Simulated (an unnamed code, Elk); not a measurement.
# Polarisability and absorbance of two-dimensional HfTeO (model structure), part 2 of 2

Wanted: the polarisability per area and the absorbance of a HfTeO (model structure) sheet. The cell was made here by substitution or stacking, whether or not such a phase is known. The cell is first relaxed with the unnamed code.

Elk 11.2.3 (patched build); DFT, PBE, all-electron APW+lo, Dirac cores, scalar-relativistic bands, independent-particle optical response without local fields.

So far: The structure; Relaxation.

### Step 3. Ground state

The self-consistent density comes first; it also tells whether there is a gap, which decides the occupations and the need for a Drude term.

This step: DFT, PBE, all-electron APW+lo, Dirac cores, scalar-relativistic bands, ground state (Elk 11.2.3 (patched build)).

The cell differs from the one that the last finished run ended in (c 29.552 → 19.140 Å).

elk.in reads:

```
tasks
  0
  120

xctype
  20

nempty
  30

lorbcnd
  .true.

rgkmax
  7.0

swidth
  0.0018375

maxscl
  100

epsengy
  1e-05

sppath
  './'

avec
  6.686353885401 0.000000005671 0.000000000000
  -3.343176947612 5.790552320615 0.000000000000
  0.000000000000 0.000000000000 36.169007840189

atoms
  3
  'Hf.in'
  1
  0.333333333333 0.666666666667 0.466838256700   0.000 0.000 0.000
  'Te.in'
  1
  0.000000000000 0.000000000000 0.572040250800   0.000 0.000 0.000
  'O.in'
  1
  0.666666666667 0.333333333333 0.427959749200   0.000 0.000 0.000

ngridk
  18 18 1
```

Run with:

```
$ OMP_NUM_THREADS=4 elk
```

Numbers of over 12 decimals in the logs are rounded to 6 here.

The program printed:

```text
┌─────────────────────────┐
│ Elk code version 11.2.3 │
└─────────────────────────┘

All units are atomic (Hartree, Bohr, etc.)

┌─────────────────────────────────────────────────┐
│ Ground-state run starting from atomic densities │
└─────────────────────────────────────────────────┘

Lattice vectors :
   6.686353885      0.5671000000E-08   0.000000000
  -3.343176948       5.790552321       0.000000000
   0.000000000       0.000000000       36.16900784

Reciprocal lattice vectors :
  0.9397027755      0.5425376515      -0.000000000
 -0.9203015783E-09   1.085075301       0.000000000
   0.000000000      -0.000000000      0.1737173808

Unit cell volume      :    1400.380145
Brillouin zone volume :   0.1771306273

Muffin-tin inner radius fraction :   0.1000000000E-01

Nuclei treated as point charges

Species : 1 (Hf)
 parameters loaded from : Hf.in
 name : hafnium
 nuclear charge    :   -72.00000000
 electronic charge :    72.00000000
 atomic mass :    325367.3659
 muffin-tin radius :    2.470395796
 number of radial points in muffin-tin :   1393
 inner part over the whole radius :   0.9948850788E-02
 number on inner part of muffin-tin    :    996
 approximate nuclear radius :   0.1000320365E-03
 number of mesh points to nuclear radius :    522
 atomic positions (lattice), magnetic fields (Cartesian) :
  1 :   0.00000000  0.00000000  0.00000000    0.00000000  0.00000000  0.00000000

Species : 2 (Te)
 parameters loaded from : Te.in
 name : tellurium
 nuclear charge    :   -52.00000000
 electronic charge :    52.00000000
 atomic mass :    232600.5708
 muffin-tin radius :    2.600000000
 number of radial points in muffin-tin :   1193
 inner part over the whole radius :   0.9992174838E-02
 number on inner part of muffin-tin    :    851
 approximate nuclear radius :   0.8944870508E-04
 number of mesh points to nuclear radius :    430
 atomic positions (lattice), magnetic fields (Cartesian) :
  1 :   0.66666667  0.33333333  0.10520199    0.00000000  0.00000000  0.00000000

Species : 3 (O)
 parameters loaded from : O.in
 name : oxygen
 nuclear charge    :   -8.000000000
 electronic charge :    8.000000000
 atomic mass :    29165.12205
 muffin-tin radius :    1.588111583
 number of radial points in muffin-tin :    593
 inner part over the whole radius :   0.9856696176E-02
 number on inner part of muffin-tin    :    406
 approximate nuclear radius :   0.5115538663E-04
 number of mesh points to nuclear radius :    174
 atomic positions (lattice), magnetic fields (Cartesian) :
  1 :   0.33333333  0.66666667  0.96112149    0.00000000  0.00000000  0.00000000

Total number of atoms per unit cell :    3
Total muffin-tin volume :    153.5520094
 ratio of muffin-tin to unit cell volume :   0.1096502332

Spin treatment :
 spin-unpolarised

Number of Bravais lattice symmetries :   24
Number of crystal symmetries         :    6
Crystal has no inversion symmetry
Complex Hermitian eigensolver will be used

k-point grid :     18    18     1
k-point offset :    0.000000000       0.000000000       0.000000000
k-point set is reduced with full crystal symmetry group
Total number of k-points :       64

Muffin-tin radius times maximum |G+k| :    7.000000000
 using average radius
Maximum |G+k| for APW functions       :    3.153859988
Maximum (1/2)|G+k|²                   :    4.973416411
Maximum |G| for potential and density :    12.00000000
Constant for pseudocharge density :    8
 order of it for each species :   15  15  15
 order of it for pair densities of each species (exact exchange by exxq0 0: 15) :   12  13   4
Radial integration step length :    1

G-vector grid sizes :     27    27   140
Number of G-vectors :    40837

Maximum angular momentum used for
 APW functions            :    8
 outer part of muffin-tin :    6
 inner part of muffin-tin :    2

Total nuclear charge    :   -132.0000000
Total core charge       :    84.00000000
Total valence charge    :    48.00000000
Total excess charge     :    0.000000000
Total electronic charge :    132.0000000

Effective Wigner radius, rₛ :    1.363100262

Number of empty states         :     90
Total number of valence states :    115
Total number of core states    :     84

Conduction state local-orbitals added automatically
Third-order local-orbitals added for an l without core states : F
Total number of local-orbitals :    194

Exchange-correlation functional :     20     0     0
 Perdew-Burke-Ernzerhof, Phys. Rev. Lett. 77, 3865 (1996)
 gradient requirement :    1
 generalised gradient approximation (GGA)

Smearing type :    3
 Fermi-Dirac
Smearing width :   0.1837500000E-02
Effective electronic temperature (K) :    580.2366081

Mixing type :    3
 Broyden mixing, J. Phys. A: Math. Gen. 17, L317 (1984)

Kohn-Sham potential initialised from atomic data

┌──────────────────────────────┐
│ Self-consistent loop started │
└──────────────────────────────┘

┌─────────────────┐
│ Loop number : 1 │
└─────────────────┘

Energies :
 Fermi                       :    -0.83376451663635E-01
 sum of occupied eigenvalues :     -13449.413634590
 electron kinetic            :      24150.411667400
 core electron kinetic       :      23428.773005463
 Coulomb                     :     -45626.406896632
 Coulomb potential           :     -36949.148798813
 nuclear-nuclear             :      3451.9166199213
 electron-nuclear            :     -61217.461798919
 Hartree                     :      12139.138282366
 Madelung                    :     -27151.832497225
 xc potential                :     -650.67650317689
 exchange                    :     -487.40276137809
 correlation                 :     -7.418253
 electron entropic           :    -0.14610629475998E-03
 total energy                :     -21970.816389856

Density of states at Fermi energy :    11.41759803
 (states/Hartree/unit cell)

Estimated indirect band gap :   0.5595754638E-02
 from k-point 2 to k-point 1
Estimated direct band gap   :   0.2753353548E-01
 at k-point 2

Charges :
 core                        :    84.00000000
 valence                     :    48.00000000
 interstitial                :    5.051031277
 muffin-tins (core leakage)
  species : 1 (Hf)
   atom 1                    :    69.15781556     (  0.4035960316E-05)
  species : 2 (Te)
   atom 1                    :    50.13051007     (  0.4109945550E-03)
  species : 3 (O)
   atom 1                    :    7.660643088     ( -0.1458890231E-06)
 total in muffin-tins        :    126.9489687
 total calculated charge     :    131.9981134
 total charge                :    132.0000000
 error                       :   0.1886559354E-02

┌─────────────────┐
│ Loop number : 2 │
└─────────────────┘

Energies :
 Fermi                       :    -0.82090411463742E-01
 sum of occupied eigenvalues :     -13449.370189061
 electron kinetic            :      24150.371509470
 core electron kinetic       :      23428.658901287
 Coulomb                     :     -45626.499683814
 Coulomb potential           :     -36949.088650615
 nuclear-nuclear             :      3451.9166199213
 electron-nuclear            :     -61217.706290168
 Hartree                     :      12139.289986433
 Madelung                    :     -27151.955358507
 xc potential                :     -650.65304791617
 exchange                    :     -487.39968438385
 correlation                 :     -7.418328
 electron entropic           :    -0.14416659578596E-03
 total energy                :     -21970.946330789

Density of states at Fermi energy :    11.18660082
 (states/Hartree/unit cell)

Estimated indirect band gap :   0.5648201928E-02
 from k-point 18 to k-point 1
Estimated direct band gap   :   0.2744526659E-01
 at k-point 18

Charges :
 core                        :    84.00000000
 valence                     :    48.00000000
 interstitial                :    5.058449153
 muffin-tins (core leakage)
  species : 1 (Hf)
   atom 1                    :    69.16457402     (  0.4029833320E-05)
  species : 2 (Te)
   atom 1                    :    50.13220203     (  0.4109600025E-03)
  species : 3 (O)
   atom 1                    :    7.644774791     ( -0.1456873555E-06)
 total in muffin-tins        :    126.9415508
 total calculated charge     :    131.9981196
 total charge                :    132.0000000
 error                       :   0.1880395771E-02

RMS change in Kohn-Sham potential (target) :   0.8426237076     (  0.1000000000E-05)
Absolute change in total energy (target)   :   0.1299409326     (  0.1000000000E-04)

[... 15 loops left out ...]

┌──────────────────┐
│ Loop number : 18 │
└──────────────────┘

Energies :
 Fermi                       :     0.11891348836582E-01
 sum of occupied eigenvalues :     -13440.384988786
 electron kinetic            :      24152.121810860
 core electron kinetic       :      23427.993621754
 Coulomb                     :     -45627.544733169
 Coulomb potential           :     -36946.062312392
 nuclear-nuclear             :      3451.9166199213
 electron-nuclear            :     -61222.775200183
 Hartree                     :      12143.313847093
 Madelung                    :     -27154.513576973
 xc potential                :     -646.44448725334
 exchange                    :     -487.24888437714
 correlation                 :     -7.420354
 electron entropic           :    -0.31619655899563E-03
 total energy                :     -21970.092477074

Density of states at Fermi energy :    22.44921999
 (states/Hartree/unit cell)

Estimated indirect band gap :   0.8911733151E-02
 from k-point 18 to k-point 18
Estimated direct band gap   :   0.8911733151E-02
 at k-point 18

Charges :
 core                        :    84.00000000
 valence                     :    48.00000000
 interstitial                :    5.285339691
 muffin-tins (core leakage)
  species : 1 (Hf)
   atom 1                    :    69.54132239     (  0.3851218352E-05)
  species : 2 (Te)
   atom 1                    :    50.10091001     (  0.4058086647E-03)
  species : 3 (O)
   atom 1                    :    7.072427899     ( -0.1425679996E-06)
 total in muffin-tins        :    126.7146603
 total calculated charge     :    131.9983693
 total charge                :    132.0000000
 error                       :   0.1630748748E-02

RMS change in Kohn-Sham potential (target) :   0.7764044773E-06 (  0.1000000000E-05)
Absolute change in total energy (target)   :   0.1050815627E-05 (  0.1000000000E-04)

Convergence targets achieved

┌──────────────────┐
│ Loop number : 19 │
└──────────────────┘

Energies :
 Fermi                       :     0.11891301913295E-01
 sum of occupied eigenvalues :     -13440.384998323
 electron kinetic            :      24152.121799097
 core electron kinetic       :      23427.993612403
 Coulomb                     :     -45627.544730114
 Coulomb potential           :     -36946.062327782
 nuclear-nuclear             :      3451.9166199213
 electron-nuclear            :     -61222.775178301
 Hartree                     :      12143.313828265
 Madelung                    :     -27154.513566223
 xc potential                :     -646.44446963740
 exchange                    :     -487.24888421068
 correlation                 :     -7.420354
 electron entropic           :    -0.31619498706250E-03
 total energy                :     -21970.092485610

Density of states at Fermi energy :    22.44910546
 (states/Hartree/unit cell)

Estimated indirect band gap :   0.8911737609E-02
 from k-point 2 to k-point 2
Estimated direct band gap   :   0.8911737609E-02
 at k-point 2

Charges :
 core                        :    84.00000000
 valence                     :    48.00000000
 interstitial                :    5.285339633
 muffin-tins (core leakage)
  species : 1 (Hf)
   atom 1                    :    69.54132171     (  0.3851217627E-05)
  species : 2 (Te)
   atom 1                    :    50.10091101     (  0.4058086521E-03)
  species : 3 (O)
   atom 1                    :    7.072427647     ( -0.1425685263E-06)
 total in muffin-tins        :    126.7146604
 total calculated charge     :    131.9983693
 total charge                :    132.0000000
 error                       :   0.1630748703E-02

┌──────────────────────────────┐
│ Self-consistent loop stopped │
└──────────────────────────────┘

Warning : core states of species 2 leak from the muffin-tin :   0.4058086521E-03

Wrote STATE.OUT
```

This step gave:

| Item | Value |
| --- | --- |
| total energy | -21970 Ha |
| Fermi energy | 0.3236 eV |
| DOS at the Fermi level | 0.8250 states/eV/cell |

There are states at the Fermi level within the smearing, so the occupations stay smeared and the carriers get a Drude term.

### Step 4. Independent particles

The spectrum is a sum over vertical transitions between filled and empty bands at the fixed density, so many empty bands are needed.

This step: DFT, PBE, all-electron APW+lo, Dirac cores, scalar-relativistic bands, independent-particle optical response without local fields (Elk 11.2.3 (patched build)).

Edit elk.in of step 3 so:

```diff
@@ -1,4 +1,10 @@
 tasks
-  0
-  120
+  121
+
+optcomp
+  1 1
+  3 3
+
+intraband
+  .true.
 
@@ -17,9 +23,7 @@
 swidth
-  0.0018375
+  0.0055124
 
-maxscl
-  100
-
-epsengy
-  1e-05
+wplot
+  400 100 0
+  0.0 0.55124
```

Run with:

```
$ OMP_NUM_THREADS=4 elk
```

The program printed:

```text
┌─────────────────────────────────┐
│ Elk code version 11.2.3 started │
└─────────────────────────────────┘

Info(readinput): the functional depends on the density's gradient
 muffin-tin radial points multiplied by    2.00000
 (not where nrmtscf is given)

┌────────────────────┐
│ Current task : 121 │
└────────────────────┘
Info(checkmt): changed muffin-tin radius of species 1 (Hf) from   2.8000 to   2.4704
Info(checkmt): changed muffin-tin radius of species 3 (O) from   1.8000 to   1.5881

Info(findsymcrys): atomic basis shift (lattice) :
  0.6666666667      0.3333333333      0.5331617433
See GEOMETRY.OUT for new atomic positions

Info(dielectric):
 dielectric tensor written to EPSILON_ij.OUT
 optical conductivity written to SIGMA_ij.OUT
 plasma frequency written to PLASMA_ij.OUT
 for components
  i = 1, j = 1
  i = 3, j = 3

┌──────────────────┐
│ Elk code stopped │
└──────────────────┘
```

This step gave:

```
strongest absorbance peak : 6.524 eV
peak absorbance           : 15.73 %
```

The absorbance of the free sheet, E ∥ x has structure finer than the step of the table below, so its rows give means over 1 eV, whole bins alone (the curve runs from 0.3 to 15.0 eV). Peaks (eV: height): 1.8: 7.28, 3.3: 7.89, 4.5: 7.19, 6.5: 15.7, 9.6: 10.7.

The absorbance of the free sheet, E ∥ x by photon energy; means over each step:

```tsv
photon energy (eV)	absorbance of the free sheet, E ∥ x (%)
1	4.76
2	6.33
3	6.58
4	4.89
5	6.43
6	9.99
7	14.6
8	13.0
9	9.56
10	9.41
11	6.23
12	4.54
13	4.02
14	4.50
```

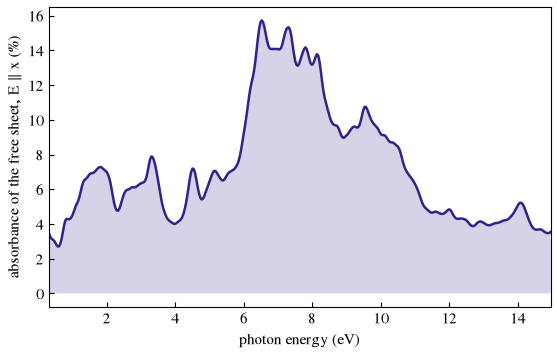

Absorbance of the free sheet, E ∥ x, plotted against photon energy.

The Im polarisability per area, E ∥ x has structure finer than the step of the table below, so its rows give means over 1 eV, whole bins alone (the curve runs from 0.3 to 15.0 eV). Peaks (eV: height): 0.8: 8.75, 6.5: 4.53.

Table of Im polarisability per area, E ∥ x by photon energy; means over each step:

```tsv
photon energy (eV)	Im polarisability per area, E ∥ x (Å)
1	7.90
2	5.54
3	3.70
4	2.03
5	2.17
6	2.91
7	3.87
8	2.96
9	1.85
10	1.64
11	0.960
12	0.624
13	0.507
14	0.529
```

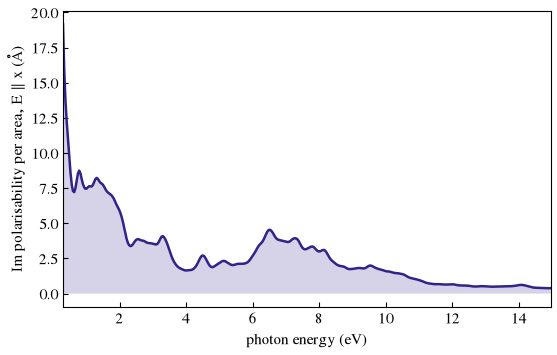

Im polarisability per area, E ∥ x against photon energy.

Re polarisability per area, E ∥ x against photon energy:

```tsv
photon energy (eV)	Re polarisability per area, E ∥ x (Å)
1	3.96
2	-0.177
3	0.740
4	0.670
5	1.30
6	2.17
7	0.0387
8	-1.10
9	-1.06
10	-1.30
11	-1.36
12	-0.945
13	-0.741
14	-0.598
```

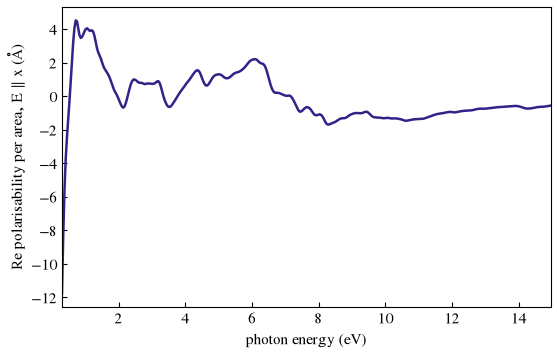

Re polarisability per area, E ∥ x, plotted against photon energy.

### Step 5. Summary of results

```json
{
 "strongest absorbance peak": "6.52 eV",
 "peak absorbance": "15.7 %"
}
```

In words: At this level (PBE, independent particles) the HfTeO sheet is metallic or nearly so and absorbs 4.9 % of green light at normal incidence. In the base run the highest peak of the absorbance, the carriers’ rise at the lowest energies apart, is 15.7 % of normally incident light, at 6.52 eV (E ∥ x, up to 15 eV). The carriers' damping of 0.15 eV is typed, not computed; it shapes the response at the lowest energies. The run has no spin polarisation; magnetic order or correlation, untested here, could change the spectrum. Spin-orbit coupling is left out although heavy atoms are present. The sum runs over mesh points, so small or evenly spaced maxima can still be ripples of the mesh. In the base run the cell is 19.1 Å high, and the in-plane polarisability is (ε − 1) times that height over 4π; a run in another cell uses its own height.

[Machine, clock and banner lines and Python warnings are left out of the logs.]

[Logs are printed without paths, hosts, clocks, repeated set-up lines and the standing remarks that a program may print on its own settings, such as how far it seeks lower states.]

[Hosts, paths, dates, database ids (printed as entryN), source tags and the programs' standing remarks are cut or masked in the printed files.]
